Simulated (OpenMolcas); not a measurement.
# A workflow on O3 (ozone)

Aim: the energy (UHF/STO-3G), then a single-point energy (CASSCF(4,4)/STO-3G), then a single-point energy (CASPT2(4,4)/STO-3G), then the energy (SC-NEVPT2(4,4)/STO-3G), then a single-point energy (MRCI(4,4)/STO-3G) of O3 (ozone). 

The calculation is run with OpenMolcas 26.06.

4 further runs of the same task are left out: 3 that didn't finish, 1 set aside as unsound or not needed.

**What is known from experiment.**

Q: Where does the antisymmetric stretch lie?
A: Infrared absorption in solid neon puts ν₃ at 1039 cm⁻¹ at 6.3 K [2] and at 1040.0 cm⁻¹ at 6.5 K [3]. Ozone formed when fragments of H₂O were deposited on a substrate at 10 K absorbs at 1040 cm⁻¹ [1]. These values agree within 1 cm⁻¹, although the surroundings differ.

Q: And the symmetric stretch?
A: A weak band at 1107 cm⁻¹, seen in neon at 6.3 K after laser vaporization of amorphous Mg₂SiO₄, is assigned to ν₁; the ν₁ + ν₃ combination was not seen [2].

Q: Can these bands be compared with harmonic frequencies?
A: Not directly. They are anharmonic fundamentals, and the harmonic values lie higher, by some 50 cm⁻¹ for ν₃ and 30 cm⁻¹ for ν₁.

Q: What are the rotational constants?
A: For gaseous ¹⁷O₃, high-resolution infrared spectra give A = 3.2955, B = 0.4154 and C = 0.3682 cm⁻¹ [4]. For ¹⁶O₃ the same paper quotes 3.5000, 0.4413 and 0.3909 cm⁻¹ from earlier work [4]. Both sets belong to the (001) state, with one quantum in ν₃, and so describe neither the ground state nor the equilibrium geometry. The heavier isotope accounts for the smaller constants of ¹⁷O₃.

Q: Where is the strong ultraviolet absorption?
A: The Hartley band was found at 257 nm in ozone ice, made at 22 K by irradiating a 1:1 mixture of solid O₂ and N₂ with 1 keV electrons [5]. This is a value for a molecular solid, not for the free molecule.

Sources

[1] "Water Formation through a Quantum Tunneling Surface Reaction, OH + H2, at 10 K" (2012, arXiv:1202.1035)
[2] "Cold condensation of dust in the ISM" (2015, arXiv:1502.00388)
[3] "Separate silicate and carbonaceous solids formed from mixed atomic and molecular species diffusing in neon ice" (2020, arXiv:2002.10728)
[4] "High Resolution Infrared Spectroscopy in Support of Ozone Atmospheric Monitoring and Validation of the Potential Energy Function" (2022, doi:10.3390/molecules27030911)
[5] "Vacuum ultraviolet photoabsorption spectroscopy of space-related ices: 1 keV electron irradiation of nitrogen- and oxygen-rich ices" (2020, arXiv:2008.01783)

The runs below aren't set against these values.

### Step 1. The system as given

The species is O3 (3 atoms), meant as a singlet with charge 0. SMILES: `O=[O+][O-]`. The O2–O3 distance was set to 1.857 Å, away from the relaxed value. At this shape a bond of the SMILES string is far longer than usual.

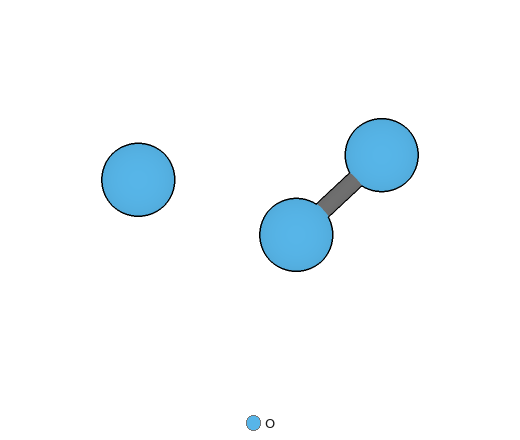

Viewed from a chosen angle; oxygen blue.

### Step 2. The energy at UHF/STO-3G (run 1)

The input, coord.xyz:

```xyz
3

O      1.044145    -1.121435     0.454849
O     -0.033455    -0.903135    -0.114051
O     -0.619800     0.853500    -0.250100
```

The input, step1.inp:

```
&GATEWAY
BASLIB=$CurrDir
COORD=coord.xyz
BASIS=STO-3G
GROUP=NoSym
&SEWARD
&SCF
UHF
SCRAMBLE=0.25
PRORBITALS=1 1
```

The basis set STO-3G is read from a file made from the Basis Set Exchange's data (not shown).

Launch:

```console
export MOLCAS_MEM=1860
pymolcas step1.inp > step1.log
```

What it wrote:

```text
--- Start Module: gateway ---
[...]
--- Stop Module: gateway /rc=_RC_ALL_IS_WELL_ ---
--- Start Module: seward ---
[...]
      Basis functions           15
--- Stop Module: seward /rc=_RC_ALL_IS_WELL_ ---
[...]
--- Start Module: scf ---
[...]
       Convergence after  99 Iterations
[...]
::    Total SCF energy                               -221.3733935228
[...]
      Total spin, S                                     0.9491324239
[...]
      Total electronic charge=   24.000000
      Total            charge=   -0.000000
[...]
      Dipole Moment (debye):
      Origin of the operator (angstrom)=    0.1303   -0.3904    0.0302
                   X=  3.1128E-02               Y=  4.4519E-02               Z=  2.1805E-02           Total=  5.8534E-02
      Quadrupole Moment (debye*angstrom):
[...]
--- Stop Module: scf /rc=_RC_ALL_IS_WELL_ ---
[...]
```

Wall time 5.1 s (1 thread of AMD EPYC 7R43 (Zen 3), shared host); peak memory 0.36 GiB.

### Step 3. The energy at CASSCF(4,4)/STO-3G (run 2)

coord.xyz is that of step 2.

The input, step2.inp:

```
>>> EXPORT MOLCAS_PRINT=2
&GATEWAY
BASLIB
$CurrDir
COORD
coord.xyz
BASIS
STO-3G
GROUP
NoSym
&SEWARD
&RASSCF
FILEORB
$CurrDir/step1.UnaOrb
SPIN
1
NACTEL
4 0 0
INACTIVE
10
RAS2
4
ORBLISTING
Nothing
ORBAPPEAR
Compact
```

The basis set STO-3G is read from a file made from the Basis Set Exchange's data (not shown).

Launch:

```console
export MOLCAS_MEM=1860
pymolcas step2.inp > step2.log
```

What it wrote:

```text
--- Start Module: gateway ---
[...]
--- Stop Module: gateway /rc=_RC_ALL_IS_WELL_ ---
--- Start Module: seward ---
[...]
      Basis functions           15
--- Stop Module: seward /rc=_RC_ALL_IS_WELL_ ---
[...]
--- Start Module: rasscf ---
[...]
      Number of active orbitals                  4
[...]
      Spin quantum number                      0.0
[...]
      Active orbitals                            4
[...]
      Number of CSFs                            20
[...]
      Number of root(s) required                 1
[...]
      Convergence after 19 iterations
[...]
      printout of CI-coefficients larger than  0.05 for root  1
      energy=    -221.444129
      conf/sym  1111     Coeff  Weight
             1  2200  -0.62983 0.39669
             6  2020   0.55677 0.31000
            10  udud   0.29548 0.08731
            14  0202   0.31318 0.09808
            15  uudd  -0.15118 0.02285
            20  0022  -0.29152 0.08499
      Natural orbitals and occupation numbers for root  1
      sym 1:   1.523588   1.099770   0.900226   0.476415
      ************************************************************************************************************************
      *                                                    Final results                                                     *
[...]
::    RASSCF root number  1 Total energy:   -221.44412909
[...]
      Total electronic charge=   24.000000
      Total            charge=   -0.000000
[...]
      Dipole Moment (debye):
      Origin of the operator (angstrom)=    0.1303   -0.3904    0.0302
                   X=  2.1564E-02               Y=  6.1104E-02               Z=  1.8320E-02           Total=  6.7338E-02
      Quadrupole Moment (debye*angstrom):
[...]
--- Stop Module: rasscf /rc=_RC_ALL_IS_WELL_ ---
[...]
```

It took 2.8 s on 1 thread of AMD EPYC 7R43 (Zen 3), shared host; peak memory 0.37 GiB.

### Step 4. A single-point energy at CASPT2(4,4)/STO-3G (run 3)

coord.xyz is that of step 3.

The input, step3.input:

```
* O3 CASPT2

&GATEWAY
 BasLib
 $CurrDir
 Coord
 coord.xyz
 Basis
 STO-3G
 Group
 NoSym

&SEWARD

&RASSCF
 FileOrb
 $CurrDir/step2.RasOrb
 Spin
 1
 Nactel
 4 0 0
 Inactive
 10
 Ras2
 4
 OrbListing
 Nothing
 OrbAppear
 Compact

&CASPT2
 Imaginary
 0.1
 Frozen
 3
```

The basis set STO-3G is read from a file made from the Basis Set Exchange's data (not shown).

Launch:

```console
export MOLCAS_MEM=1860
pymolcas step3.input > step3.log
```

What it wrote:

```text
--- Start Module: gateway ---

                                              &GATEWAY

                       available to each process: 1.9 GB of memory, 1 thread

 Basis Set     1 Label: O.STO-3G
 Basis set is read from library:.
 basistype.tbl is not found

++    Symmetry information:
      ---------------------

                    Character Table for C1

                             E
                    a        1  x, y, xy, Rz, z, xz, Ry, yz, Rx, I
--

++    Basis set information:
      ----------------------

[... 180 lines left out ...]
      Note: transformation to natural orbitals
[... 12 lines left out ...]
      Natural orbitals and occupation numbers for root  1
[... 20 lines left out ...]
      Final state energy(ies):
[... 45 lines left out ...]
      Natural orbitals for root   1 are written to the RASORB.1 file
[... 71 lines left out ...]
 Compute H0 matrices for state    1
[... 4 lines left out ...]
********************************************************************************
  CASPT2 EQUATION SOLUTION
--------------------------------------------------------------------------------
 Invalid disk address                    -8
 I/O error in DaFile_checkarg
 Unit =                    45

--- Stop Module: caspt2 /rc=-6 ---

.########################.
.# Non-zero return code #.
.########################.

    Timing: Wall=2.18 User=1.49 System=0.61
```

Run time: 2.5 s. Hardware: 1 thread of AMD EPYC 7R43 (Zen 3), shared host; peak memory 0.37 GiB.

The program stopped with an error.

### Step 5. A single-point energy at SC-NEVPT2(4,4)/STO-3G (run 4)

coord.xyz is that of step 4.

The input, step4.input:

```
&GATEWAY
 BasLib=$CurrDir
 Coord=coord.xyz
 Basis=STO-3G
 Group=NoSym

&SEWARD

&RASSCF
 FileOrb=$CurrDir/step2.RasOrb
 Spin=1
 Nactel=4 0 0
 Inactive=10
 Ras2=4
 OrbListing=Nothing
 OrbAppear=Compact

&CASPT2
 SC-NEVPT2
 Frozen=3
```

The basis set STO-3G is read from a file made from the Basis Set Exchange's data (not shown).

Launch:

```console
export MOLCAS_MEM=1860
pymolcas step4.input > step4.log
```

What it wrote:

```text
--- Start Module: gateway ---
[...]
--- Stop Module: gateway /rc=_RC_ALL_IS_WELL_ ---
[...]
      Basis functions           15
[...]
      Number of active orbitals                  4
[...]
      Spin quantum number                      0.0
[...]
      Active orbitals                            4
[...]
      Number of CSFs                            20
[...]
      Number of root(s) required                 1
[...]
      Convergence after  4 iterations
[...]
      printout of CI-coefficients larger than  0.05 for root  1
      energy=    -221.444129
      conf/sym  1111     Coeff  Weight
             1  2200  -0.62983 0.39669
             6  2020   0.55677 0.31000
            10  udud   0.29548 0.08731
            14  0202   0.31318 0.09808
            15  uudd  -0.15118 0.02285
            20  0022  -0.29152 0.08499
      Natural orbitals and occupation numbers for root  1
      sym 1:   1.523588   1.099770   0.900226   0.476415
      ************************************************************************************************************************
      *                                                    Final results                                                     *
[...]
::    RASSCF root number  1 Total energy:   -221.44412909
[...]
      Total electronic charge=   24.000000
      Total            charge=   -0.000000
[...]
      Dipole Moment (debye):
      Origin of the operator (angstrom)=    0.1303   -0.3904    0.0302
                   X=  2.1567E-02               Y=  6.1101E-02               Z=  1.8322E-02           Total=  6.7336E-02
      Quadrupole Moment (debye*angstrom):
[...]
      E2 (Variational):          -0.0629982437
[...]
      E2 (Variational):          -0.0628918359
      Total energy:            -221.5070209260
[...]
      Reference weight:           0.97395
[...]
::    SC-NEVPT2 Root  1     Total energy:   -221.50702093
[...]
```

Run time: 2.5 s. Hardware: 1 thread of AMD EPYC 7R43 (Zen 3), shared host; peak memory 0.37 GiB.

### Step 6. The energy at MRCI(4,4)/STO-3G (run 5)

coord.xyz is that of step 5.

The input, step5.inp:

```
* O3 MRCI
&gateway
baslib=$CurrDir
coord=coord.xyz
basis=STO-3G
group=NoSym
&seward
&rasscf
fileorb=$CurrDir/step2.RasOrb
spin=1
nactel=4 0 0
inactive=10
ras2=4
orblisting=Nothing
orbappear=Compact
&motra
lumorb
frozen=3
&guga
electrons=18
spin=1
inactive=7
active=4
ciall=1
&mrci
sdci
```

The basis set STO-3G is read from a file made from the Basis Set Exchange's data (not shown).

Launch:

```console
export MOLCAS_MEM=1860
pymolcas step5.inp > step5.log
```

What it wrote:

```text
--- Start Module: gateway ---
[...]
      Basis functions           15
[...]
      Number of active orbitals                  4
[...]
      Spin quantum number                      0.0
[...]
      Active orbitals                            4
[...]
      Number of CSFs                            20
[...]
      Number of root(s) required                 1
[...]
      Convergence after  4 iterations
[...]
      printout of CI-coefficients larger than  0.05 for root  1
      energy=    -221.444129
      conf/sym  1111     Coeff  Weight
             1  2200  -0.62983 0.39669
             6  2020   0.55677 0.31000
            10  udud   0.29548 0.08731
            14  0202   0.31318 0.09808
            15  uudd  -0.15118 0.02285
            20  0022  -0.29152 0.08499
      Natural orbitals and occupation numbers for root  1
      sym 1:   1.523588   1.099770   0.900226   0.476415
      ************************************************************************************************************************
      *                                                    Final results                                                     *
[...]
::    RASSCF root number  1 Total energy:   -221.44412909
[...]
      Dipole Moment (debye):
      Origin of the operator (angstrom)=    0.1303   -0.3904    0.0302
                   X=  2.1567E-02               Y=  6.1101E-02               Z=  1.8322E-02           Total=  6.7336E-02
      Quadrupole Moment (debye*angstrom):
[...]
--- Start Module: guga ---
[...]
       (But an ACPF correction will be computed)
       USE THE DEFAULT ACPF G-VALUE GFAC=  0.11111111111111110
[...]
                      CI ENERGY:  -221.54324031
[...]
                ACPF CORRECTION:    -0.01529905
[...]
     ACPF CORRECTION:     -0.01529905
[...]
  CI State   1     Total energy:   -221.54324031     QDav:     -0.01755006     QACPF:     -0.01529905
[...]
```

Wall time 5.4 s (1 thread of AMD EPYC 7R43 (Zen 3), shared host); peak memory 0.37 GiB.

### Step 7. Results

| quantity | value |
| --- | --- |
| run 1, UHF/STO-3G: total energy | -221.37339 Eh |
| run 1, UHF/STO-3G: dipole moment | 0.06 D |
| run 1, UHF/STO-3G: HOMO energy | -10.25 eV |
| run 1, UHF/STO-3G: LUMO energy | 7.96 eV |
| run 1, UHF/STO-3G: HOMO–LUMO gap | 18.22 eV |
| run 1, UHF/STO-3G: ⟨S²⟩ | 1.850 |
| run 2, CASSCF(4,4)/STO-3G: total energy | -221.44413 Eh |
| run 2, CASSCF(4,4)/STO-3G: dipole moment (CASSCF density) | 0.07 D |
| run 4, SC-NEVPT2(4,4)/STO-3G: total energy | -221.50702 Eh |
| run 4, SC-NEVPT2(4,4)/STO-3G: dipole moment (CASSCF density) | 0.07 D |
| run 5, MRCI(4,4)/STO-3G: total energy | -221.54324 Eh |
| run 5, MRCI(4,4)/STO-3G: dipole moment (CASSCF density) | 0.07 D |
| run 3, CASPT2(4,4)/STO-3G | no result (crashed) |

What this shows: ⟨S²⟩ (run 1, UHF/STO-3G) is 1.85 where a pure singlet has 0.00: the reference is spin-contaminated. The run (run 1, UHF/STO-3G) may have ended on a state above the lowest. 1 of the 5 runs did not end normally.
